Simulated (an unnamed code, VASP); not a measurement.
# BiTeBr: VASP beside the unnamed code, part 2 of 3

Wanted: the spread between two codes on one cell, functional and k mesh.

VASP 6.6.1 and the unnamed code.

So far: The structure; VASP: band structure, HSE06.

**3. The unnamed code: band structure, HSE06**

Level of this step: the unnamed code beside VASP: Kohn-Sham DFT, plane waves, HSE06 (unnamed code).

The unnamed code runs on its default PAW (the set named soft_2) files.

The same cell, functional, mesh and smearing now go to the unnamed code, which takes its cutoff from its data sets.

Input file input.yaml:

```yaml
crystal:
  lattice:
    - [4.3096251506, 0.0, 0.0]
    - [-2.1548125753, 3.7322448612, 0.0]
    - [0.0, 0.0, 6.80777322]
  atoms:
    - { symbol: Bi, position: [0.0, 0.0, 0.0043667971] }
    - { symbol: Te, position: [0.3333333333, 0.6666666667, 0.2563603886] }
    - { symbol: Br, position: [0.6666666667, 0.3333333333, 0.7392728142] }
hamiltonian:
  xc: { exchange: pbe, correlation: pbe, exx: { coeff: 0.25, omega: 0.2 } }
  pseudopotentials: { kind: paw }
kpoints:
  mp_grid: { grid: [4, 4, 2] }
  band_path:
    path:
      - [0.0, 0.0, 0.0]
      - [0.44444, 0.0, 0.0]
      - [0.38889, 0.22222, 0.0]
      - [0.18519, 0.18519, 0.0]
      - [0.0, 0.0, 0.11111]
      - [0.0, 0.0, 0.5]
      - [0.44444, 0.0, 0.5]
      - [0.38889, 0.22222, 0.5]
      - [0.18519, 0.18519, 0.5]
      - [0.03704, 0.03704, 0.5]
      - [0.5, 0.0, 0.38889]
      - [0.33333, 0.33333, 0.0]
      - [0.33333, 0.33333, 0.5]
    npoints: 1
scf:
  occupations: { method: gaussian, width: 0.03 }
  n_extra_bands: 7
output:
  forces: true
  stress: true
  eigenvalues: true
  write_density: true
  write_potential: true
  elf: true
  volumetric_format: npy
```

Command:

```bash
$ dft run input.yaml --threads 4 --pin off --max-ram 9216MiB --backend cpu --events-out ev --progress --plain --runs-dir out
```

Numbers of over 12 decimals in the logs are rounded to 6 here.

What it wrote:

```text
Warning: output.stress: scf.convergence.dr2_threshold = 1e-7 eV (the SCF's general default) is looser than the 3e-10 eV advised for a printed stress (1e-10 eV for each atom of the cell: 3). What an SCF threshold leaves in a stress goes as its square root, and in the free energy as the threshold itself, and one threshold admits the most on a small cell: [figures from the program's tests cut] Set scf.convergence.dr2_threshold to 3e-10 eV or tighter. The threshold is an SCF's pass mark: one that does not reach it within its budget of iterations ends unconverged, or closes short of it on a stop that the run arms, and scf.convergence.dr2_threshold's page says what that costs each kind of run
Warning: output.stress: scf.exx.energy_threshold = 1e-6 eV is looser than the 3e-8 eV advised for a stress under a hybrid functional (1e-8 eV for each atom of the cell: 3). Every SCF of the exchange loop can meet its threshold on dr2 while the loop round them stops early: no threshold on dr2 bounds what that leaves in the stress. Set scf.exx.energy_threshold to 3e-8 eV or tighter. The threshold is the loop's pass mark: a loop that does not reach it within its budget of cycles ends unconverged, and scf.exx.energy_threshold's page has the law
scf.n_extra_bands = 7 over 19 filled bands (N_el = 38.0): the run solves 26 bands
Engine: dft, aarch64-unknown-linux-gnu
Pseudopotentials: kind: paw
Pseudopotential: Bi, paw, valence charge 15, recommended cutoff 420 eV (normal), Bi.paw
Pseudopotential: Te, paw, valence charge 16, recommended cutoff 420 eV (normal), Te.paw
Pseudopotential: Br, paw, valence charge 7, recommended cutoff 420 eV (normal), Br.paw
Functional definition: unnamed
  parameter a_1 = 0.25
  parameter omega_1 = 0.2/angstrom
  exchange = pbe_x + (-a_1)*pbe_x_sr(omega_1) + a_1*exact_x_sr(omega_1)
  correlation = pbe_c
Crystal: 3 atoms, lattice volume = 109.500 Å³
Basis set: ecut = 420 eV, 2153 PW (Γ), exchange–correlation on 60×60×96 points (8 copies of the dense FFT grid, shifted against one another)
Bands: 26, of which v1, the nominal top of the filled ones, is band 19 counted from 1 (18 counted from 0)
Symmetry: 6 space group operations
Space group: P3m1 (ITA 156), of the structure as read, at distance tolerance 4.8e-5 Å
k-points: 8 of 32 (time reversal used)
Non-local potential: Bi, projectors of the file, l = 0: 2, l = 1: 2, l = 2: 2, l = 3: 2
Non-local potential: Te, projectors of the file, l = 0: 2, l = 1: 2, l = 2: 2, l = 3: 2
Non-local potential: Br, projectors of the file, l = 0: 2, l = 1: 2, l = 2: 2
PAW form: soft (Blöchl's): semilocal exchange-correlation on the pseudo side does not see the compensation charge
PAW frozen core: Bi, regenerated for the run's functional, and the local potential with it (the file was generated under x = pbe(κ = 0.804, μ = 0.219515), c = pbe(β = 0.066725))
PAW frozen core: Te, regenerated for the run's functional, and the local potential with it (the file was generated under x = pbe(κ = 0.804, μ = 0.219515), c = pbe(β = 0.066725))
PAW frozen core: Br, regenerated for the run's functional, and the local potential with it (the file was generated under x = pbe(κ = 0.804, μ = 0.219515), c = pbe(β = 0.066725))
PAW one-centre angular grid: Bi, 590 points (default); XC on 64 Gauss nodes
PAW one-centre angular grid: Te, 590 points (default); XC on 64 Gauss nodes
PAW one-centre angular grid: Br, 110 points (default); XC on 64 Gauss nodes
Initial density: superposition of atomic densities (neutral atoms: chi_scale 0, normalization atom), corrected by the library's trained network
Initial wavefunctions: pseudopotential atomic-orbital guess
Functional: x = pbe(κ = 0.804, μ = 0.219515), c = pbe(β = 0.066725), warm-up for x = pbe(κ = 0.804, μ = 0.219515) + 0.25 (exact − pbe) at short range (hse, ω = 0.2 Å⁻¹), c = pbe(β = 0.066725)
SCF iter   1: F=—  HF=-22161.158582 eV  |F-HF|=—  |Δ(HF+E_count)|=         —  Δρ=1.20e-3  dr2=1.24e-3  ethr=1.77e-3  ⟨swp⟩=13.9  Hψ=1038  notcnv=0
preconditioner: auto → none  [insulator: Δε(μ)=1.304 eV  Ē_g=10.690 eV  σ=0.030 eV  W_gap=1.00  n_scr=22 (ndim 8)  ℏωp=15.1 eV  f_vac=0.083  D(μ)=0.00/eV (n_scr^D=0)]
SCF iter   2: F=—  HF=-22161.160457 eV  |F-HF|=—  |Δ(HF+E_count)|=   1.87e-3  Δρ=5.90e-4  dr2=3.31e-4  ethr=3.27e-6  ⟨swp⟩=5.0  Hψ=714  notcnv=0  defer=9
SCF iter   3: F=—  HF=-22161.160653 eV  |F-HF|=—  |Δ(HF+E_count)|=   1.96e-4  Δρ=3.39e-4  dr2=1.87e-4  ethr=8.71e-7  ⟨swp⟩=3.4  Hψ=428  notcnv=0  defer=3
SCF iter   4: F=-22161.160676 eV  HF=-22161.160711 eV  |F-HF|=3.47e-5  |Δ(HF+E_count)|=   5.78e-5  Δρ=1.43e-4  dr2=6.06e-5  ethr=4.92e-7  ⟨swp⟩=3.1  Hψ=399  notcnv=0  defer=1
SCF 1 stopped early in 4 iterations: F = -22161.160676 eV  dr2 = 6.06e-5
  greatest PAW one-centre occupation: 0.998 electrons in one spin orbital (limit 2), on the Te atom at site 1 (counted from 0), in its partial waves of l = 2
Initial density: handed on by an earlier stage of this run
Initial wavefunctions: those handed on with the density
Functional: x = pbe(κ = 0.804, μ = 0.219515) + 0.25 (exact − pbe) at short range (hse, ω = 0.2 Å⁻¹), c = pbe(β = 0.066725)
Exchange kernel: α = 0.2500, screened, ω = 0.2000 Å⁻¹, Wigner–Seitz truncation, v(0) = 1105.9810 eV·Å³, q-mesh 4×4×2, nearest image of the exchange supercell L = 13.62 Å, pair-density grid 20×20×30, without the augmentation charges, whose exchange is taken in its separable form by FFT convolution over the k-point mesh (sized by the pseudopotential files, 25×25×48 at the most), smooth part of the exact exchange by density-matrix convolution
Frozen-core exchange: fock
SCF iter   1: F=—  HF=-22171.174764 eV  |F-HF|=—  |Δ(HF+E_count)|=         —  Δρ=4.40e-3  dr2=3.21e-2  ethr=1.60e-6  ⟨swp⟩=9.4  Hψ=1067  notcnv=0
preconditioner: auto → none  [insulator: Δε(μ)=1.884 eV  Ē_g=10.761 eV  σ=0.030 eV  W_gap=1.00  n_scr=22 (ndim 8)  ℏωp=14.2 eV  f_vac=0.085  D(μ)=0.00/eV (n_scr^D=0)]
SCF iter   2: F=—  HF=-22171.167886 eV  |F-HF|=—  |Δ(HF+E_count)|=   6.88e-3  Δρ=2.02e-3  dr2=1.17e-2  ethr=1.60e-6  ⟨swp⟩=5.0  Hψ=795  notcnv=0
SCF iter   3: F=—  HF=-22171.165734 eV  |F-HF|=—  |Δ(HF+E_count)|=   2.15e-3  Δρ=1.10e-3  dr2=2.36e-3  ethr=1.60e-6  ⟨swp⟩=4.1  Hψ=667  notcnv=0
SCF iter   4: F=—  HF=-22171.172751 eV  |F-HF|=—  |Δ(HF+E_count)|=   7.02e-3  Δρ=9.34e-4  dr2=1.26e-3  ethr=1.60e-6  ⟨swp⟩=4.2  Hψ=614  notcnv=0  defer=2
SCF iter   5: F=—  HF=-22171.172418 eV  |F-HF|=—  |Δ(HF+E_count)|=   3.33e-4  Δρ=2.49e-4  dr2=9.39e-5  ethr=1.60e-6  ⟨swp⟩=3.0  Hψ=396  notcnv=0
SCF iter   6: F=—  HF=-22171.172519 eV  |F-HF|=—  |Δ(HF+E_count)|=   1.00e-4  Δρ=1.43e-4  dr2=2.61e-5  ethr=2.11e-7  ⟨swp⟩=4.0  Hψ=439  notcnv=0  defer=1
iter 7 solved again at ethr=6.36e-9 eV; its pass at ethr=6.38e-8 eV (dr2=2.42e-6 eV) is discarded
SCF iter   7: F=—  HF=-22171.172515 eV  |F-HF|=—  |Δ(HF+E_count)|=   3.73e-6  Δρ=4.94e-5  dr2=3.65e-6  ethr=6.36e-9  ⟨swp⟩=3.6  Hψ=859  notcnv=0  defer=1
SCF iter   8: F=-22171.172514 eV  HF=-22171.172515 eV  |F-HF|=1.27e-7  |Δ(HF+E_count)|=   2.22e-7  Δρ=1.12e-5  dr2=1.44e-6  ethr=6.09e-9  ⟨swp⟩=3.0  Hψ=397  notcnv=0
SCF 2 stopped early in 8 iterations: F = -22171.172514 eV  dr2 = 1.44e-6
  Residual-converged pass: ⟨swp⟩=4.1  Hψ=585  notcnv=0  max |occ|·‖R‖ = 5.9e-6 eV (tolerance 6.7e-6 eV)  dr2=1.45e-6  dr2_onsite=7.95e-9  max |Δocc| = 0.0e0
hybrid outer 1: dexx = +8.240e-3 eV, tail = 6.38e-5 eV
Exchange kernel: α = 0.2500, screened, ω = 0.2000 Å⁻¹, Wigner–Seitz truncation, v(0) = 1105.9810 eV·Å³, q-mesh 4×4×2, nearest image of the exchange supercell L = 13.62 Å, pair-density grid 20×20×30, without the augmentation charges, whose exchange is taken in its separable form by FFT convolution over the k-point mesh (sized by the pseudopotential files, 25×25×48 at the most), smooth part of the exact exchange by density-matrix convolution
Frozen-core exchange: fock
SCF iter   1: F=—  HF=-22171.172593 eV  |F-HF|=—  |Δ(HF+E_count)|=         —  Δρ=3.09e-5  dr2=1.70e-6  ethr=8.39e-7  ⟨swp⟩=4.9  Hψ=441  notcnv=0
preconditioner: auto → none  [insulator: Δε(μ)=1.882 eV  Ē_g=11.920 eV  σ=0.030 eV  W_gap=1.00  n_scr=22 (ndim 8)  ℏωp=15.0 eV  f_vac=0.087  D(μ)=0.00/eV (n_scr^D=0)]
SCF iter   2: F=—  HF=-22171.172593 eV  |F-HF|=—  |Δ(HF+E_count)|=   4.45e-7  Δρ=1.67e-5  dr2=2.71e-7  ethr=4.12e-9  ⟨swp⟩=4.0  Hψ=564  notcnv=0
SCF iter   3: F=—  HF=-22171.172594 eV  |F-HF|=—  |Δ(HF+E_count)|=   3.77e-7  Δρ=7.10e-6  dr2=1.35e-7  ethr=4.46e-10  ⟨swp⟩=4.2  Hψ=559  notcnv=0  defer=3
SCF iter   4: F=—  HF=-22171.172594 eV  |F-HF|=—  |Δ(HF+E_count)|=   2.44e-8  Δρ=1.60e-6  dr2=3.69e-9  ethr=2.97e-10  ⟨swp⟩=2.9  Hψ=386  notcnv=0  defer=2
SCF iter   5: F=-22171.172594 eV  HF=-22171.172594 eV  |F-HF|=1.47e-9  |Δ(HF+E_count)|=   6.35e-9  Δρ=1.07e-6  dr2=1.91e-9  ethr=6.16e-12  ⟨swp⟩=4.6  Hψ=639  notcnv=0  defer=3
SCF 3 converged in 5 iterations: F = -22171.172594 eV  dr2 = 1.91e-9
  Residual-converged pass: ⟨swp⟩=4.0  Hψ=508  notcnv=0  max |occ|·‖R‖ = 5.0e-7 eV (tolerance 5.4e-7 eV)  dr2=1.92e-9  dr2_onsite=8.61e-11  max |Δocc| = 0.0e0
hybrid outer 2: dexx = +5.155e-7 eV, tail = 1.45e-8 eV, Δε = 2.69e-3 eV (about 6.92e-5 eV left of the loop's levels), ΔF = 5.11e-3 eV/Å (tail 5.43e-4)
NSCF: frozen V_eff on 13 k-points
hybrid SCF converged: 2 outer / 13 inner (+4 warm-up), last move |dexx| = 5.16e-7 eV, tail = 1.45e-8 eV
Stability not checked: this state was not tested for a lower state beside it, because the functional holds exact exchange (a hybrid, or Hartree-Fock), whose exchange loop this test does not read (fock_operator; see scf.lower_state_search)
Free energy (F): -22171.172594 eV
Frozen-core exchange: fock
Harris-Foulkes:  -22171.172594 eV  (|F-HF|=1.47e-9)
Internal energy: -22171.172594 eV  (E = F + TS)
E sigma→0 (E₀):  -22171.172594 eV
Fermi energy:    6.072427 eV
--- Per-component energies (eV) ---
  E_band       = -532.570543
  E_kinetic    = 612.215498
  E_local      = -3832.910050  (includes V_loc(G=0)·N_el)
  E_nonlocal   = 321.720489
  E_hartree    = 1733.059282
  E_xc         = -429.315820
  E_vxc        = -281.439474  (∫ρ·V_xc dr)
  E_exx        = -93.684869  (= α·E_x^exact, valence–valence)
  E_paw        = -17599.499526  (= ΣΔE_a)
  E_vpaw       = -630.906189  (= ΣTr[D̂ρ^β])
  E_aug_tail   = -0.000618  (compensation charges beyond the density's cutoff)
  E_ewald      = -2882.365656
  E_core_change = -0.391324  (= ΣΔE_core)
  E_smearing   = -0.000000  (= −TS)
  E_closure    = 0.000000  (closes the sum)
  Σ components = -22171.172594   (vs F -22171.172594, Δ=3.64e-12)
--- Forces (eV/Å), atoms counted from 1 ---
  atom   1  Bi     0.00000000     0.00000000     0.21233114
  atom   2  Te    -0.00000000    -0.00000000    -0.07741089
  atom   3  Br    -0.00000000     0.00000000    -0.13492621
  max |Σ_I F_I| component: 5.95e-6 eV/Å
--- Stress (GPa, compression-positive) ---
        0.354015       0.000000       0.000000
        0.000000       0.354015      -0.000000
        0.000000      -0.000000       0.552425
  P = ⅓ Tr σ = 0.4202 GPa (4.202 kbar)
--- Band table (eV; the first three rows and the last of 8) ---
  k-point 0: bands = [... 15 lower, 3.0313, 4.4845, 4.5428, 4.5428, 7.3409, 8.2397, 8.2397, 12.3121, ... 3 higher]
  k-point 1: bands = [... 15 lower, 2.9246, 4.6158, 4.6158, 5.1315, 7.0134, 8.0618, 8.0618, 12.3569, ... 3 higher]
  k-point 2: bands = [... 15 lower, 2.4162, 3.9329, 4.2758, 4.8237, 7.6955, 8.8132, 9.1909, 11.5998, ... 3 higher]
  k-point 7: bands = [... 15 lower, 1.8517, 3.6369, 3.9419, 4.7080, 8.3990, 9.2701, 9.4394, 12.2333, ... 3 higher]
```

The job ended after 40 s (4 threads of Arm Neoverse V1, shared host; peak memory 1.1 GiB).

**4. Side by side**

Known differences besides the PAW data sets themselves: exact exchange at q = 0 is treated differently, which shows on coarse meshes; VASP keeps PBE cores, the unnamed code makes them for the functional; the data sets hold 38 valence electrons in the unnamed code (default PAW (the set named soft_2) files) and 28 in VASP; the cutoff is 420 eV in the unnamed code and 350 eV in VASP; VASP takes a coarser grid for exact exchange (PRECFOCK = Fast). Total energies have different zeros and are not compared.

Both answers:

```tsv
quantity	unnamed code	VASP	difference
gap over the path points (eV)	1.823	1.791	+0.031
```

Forces (eV/Å; atoms numbered as in POSCAR):

```tsv
atom	unnamed code x, y, z	VASP x, y, z
Bi1	0.000, 0.000, 0.212	0.000, 0.000, 0.220
Te2	0.000, 0.000, -0.077	0.000, 0.000, -0.087
Br3	0.000, 0.000, -0.135	0.000, 0.000, -0.133
```

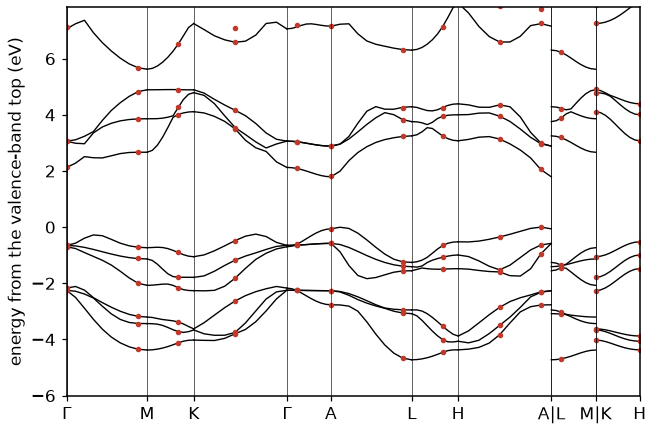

Bands from VASP (lines) and levels from the unnamed code (dots). Dots without a line are higher empty bands that the VASP plot leaves out.

Levels at points of the path, from each program's valence-band top (eV; 4 filled, then empty):

```tsv
k (reciprocal lattice)	unnamed code	VASP
0.000 0.000 0.000	-2.16 -0.71 -0.65 -0.65 2.15 3.05 3.05	-2.17 -0.70 -0.65 -0.65 2.12 3.06 3.06
0.444 0.000 0.000	-3.18 -2.00 -1.12 -0.72 2.68 3.84 4.82	-3.18 -2.00 -1.12 -0.72 2.67 3.85 4.83
0.389 0.222 0.000	-3.38 -2.16 -1.79 -0.91 4.00 4.26 4.89	-3.38 -2.16 -1.79 -0.91 4.02 4.26 4.90
0.185 0.185 0.000	-2.63 -1.81 -1.18 -0.48 3.49 3.55 4.17	-2.63 -1.82 -1.18 -0.48 3.50 3.55 4.16
0.000 0.000 0.111	-2.25 -0.64 -0.64 -0.61 2.12 3.03 3.03	-2.25 -0.64 -0.64 -0.61 2.09 3.04 3.04
0.000 0.000 0.500	-2.27 -0.57 -0.57 -0.06 1.82 2.87 2.87	-2.27 -0.58 -0.58 -0.06 1.79 2.88 2.88
0.444 0.000 0.500	-2.94 -1.56 -1.39 -1.23 3.24 3.82 4.25	-2.94 -1.56 -1.39 -1.24 3.23 3.83 4.26
0.389 0.222 0.500	-3.53 -1.49 -1.07 -0.66 3.23 3.96 4.25	-3.53 -1.50 -1.07 -0.66 3.25 3.95 4.26
0.185 0.185 0.500	-2.86 -1.59 -1.52 -0.35 3.14 3.94 4.36	-2.86 -1.60 -1.52 -0.35 3.14 3.95 4.35
0.037 0.037 0.500	-2.31 -0.94 -0.63 0.00 2.08 2.96 2.98	-2.30 -0.95 -0.64 0.00 2.05 2.97 2.99
```

The forces differ by 4.3 meV/Å r.m.s., which is 4.7 % of the r.m.s. force of 0.09 eV/Å (both taken over all components). Among the levels compared (up to four filled and three empty ones at each point), filled levels agree within 12 meV and empty ones within 31 meV.

(Continued in part 3 of 3.)

[Lines on the potential files, build, host, timing and source positions are cut from VASP's logs without a mark.]

[Logs are printed without paths, hosts, clocks, repeated set-up lines and the standing remarks that a program may print on its own settings, such as how far it seeks lower states.]

[Hosts, paths, dates, database ids (printed as entryN), source tags and the programs' standing remarks are cut or masked in the printed files.]
